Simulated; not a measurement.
System: RbGdS2, space group R-3m.

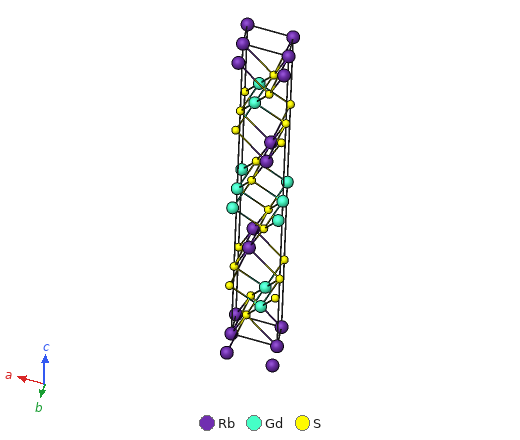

The structure (rubidium purple, gadolinium teal, sulfur yellow). Bonds to atoms that aren't drawn are left out. 1×2×1 conventional cells are drawn. Some periodic images of atoms are drawn too.

```xyz
4
Lattice="2.0550 1.1865 7.6333 -2.0550 1.1865 7.6333 0.0000 -2.3729 7.6333" Properties=species:S:1:pos:R:3 pbc="T T T"
Rb    0.0000    0.0000    0.0000
Gd    0.0000    0.0000   11.4500
S     0.0000    0.0000    5.3128
S     0.0000    0.0000   17.5872
```

Level of theory: PBEsol with U = 6 eV on Gd f; plane-wave spin-polarised DFT, collinear, default PAW files, self-consistent single point. Settings: cutoff 420 eV, 8×8×8 k-mesh, Fermi-Dirac occupations, smearing width 0.05 eV, search for lower states off, initial order ferro +, supercell matrix ([1, 0, 0], [0, 1, 0], [0, 0, 1]), start orbitals atoms, PAW set soft 2, starting moments 0 7 0 0 μB. The run is spin-polarised. Functional: PBEsol with U = 6 eV on Gd f. The cell is a database entry; whether it is the phase that this substance takes at low temperature was not checked, so the results belong to this structure alone. The program's own search for lower states was off in the run that this rests on. The 4f shell is half filled, so it carries no orbital moment to first order.

What does the calculation give for the site moment?

By Hund's rule a half-filled 4f shell holds seven parallel spins, so Gd carries about 7 μB. The site moments add up to 6.90 μB, near the cell's 7.00 μB; the rest lies between the atoms. Symmetry leaves 3 kinds of site among the 4 atoms, and equivalent atoms carry values of equal size. Of the site moment by atom, the largest in size is 6.99 μB, on Gd2.

Site moment by atom:

```tsv
atom	site moment (μB)
Rb1	0.00
Gd2	6.99
S3	-0.04
S4	-0.04
```

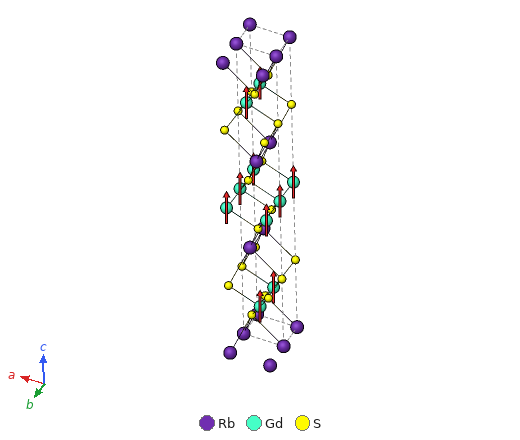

Site moment as arrows, the longest 6.99 μB. Up and down stand for the sign. Arrows give size and sign along the axis of quantisation, drawn up and down the page.

Measured cost: 13 s on 4 threads of Arm Neoverse V1, shared host (SCF, PBEsol+U, spin-polarised, RbGdS2, 4 atoms, k-mesh 8×8×8, cutoff 420 eV).

[Logs and program files are shortened in this print: banners, set-up blocks, solver, clock and traceback lines can be left out without a mark of their own.]

[Logs are printed without paths, hosts, clocks, repeated set-up lines and the standing remarks that a program may print on its own settings, such as how far it seeks lower states.]

[Hosts, paths, dates, database ids (printed as entryN), source tags and the programs' standing remarks are cut or masked in the printed files.]

[Where a cell is said to come from a database of computed structures, the database is the Materials Project.]
